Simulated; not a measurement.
# Atomic motion in the optical modes of SrCl₂

SrCl₂, cubic, space group Fm3̄m (No. 225). Drawn is one of the zone-centre modes. The arrows give direction and relative size of each atom's displacement. Modes computed with PBE in Quantum ESPRESSO and phonopy by finite displacements in a 2 × 2 × 2 supercell (a plane-wave cutoff of 544 eV and 4 × 4 × 4 k-points for the unit cell), at the computed lattice constants.

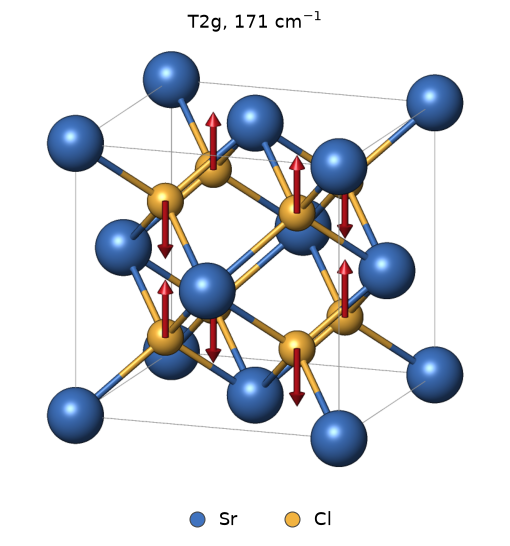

The T2g mode at 171 cm⁻¹ is threefold, so the motion can also point elsewhere; in it the Sr atom stays at rest and the Cl atoms move.

Wall times in the study that this comes from, which may hold more runs than are used here (PBE, SrCl2, cutoff 40 Ry), on shared hosts:

| program | run | atoms | k-mesh | supercell | hardware | runs | wall time |
| --- | --- | --- | --- | --- | --- | --- | --- |
| Quantum ESPRESSO's pw.x | SCF | 3 | 4×4×4 | – | 8 MPI ranks of Arm Neoverse V2 | 1 | 2.6 s |
| Quantum ESPRESSO's pw.x | cell relaxation | 3 | 6×6×6 | – | 8 MPI ranks of Arm Neoverse V2 | 1 | 17 s |
| Quantum ESPRESSO's pw.x | SCF | 3 | 8×8×8 | – | 8 MPI ranks of Arm Neoverse V2 | 1 | 7 s |
| Quantum ESPRESSO's ph.x | phonons by linear response | 3 | 8×8×8 | – | 8 MPI ranks of Arm Neoverse V2 | 1 | 2.5 min |
| Quantum ESPRESSO's pw.x | SCF | 24 in the unit cell | 2×2×2 | 2×2×2 | 4 MPI ranks of Arm Neoverse V2 | 2 | 4.5 to 4.8 min each |

Each time is that of one step. Some steps read the files of earlier runs, which need not all be listed here.

[This study's Quantum ESPRESSO runs used version 7.5.]
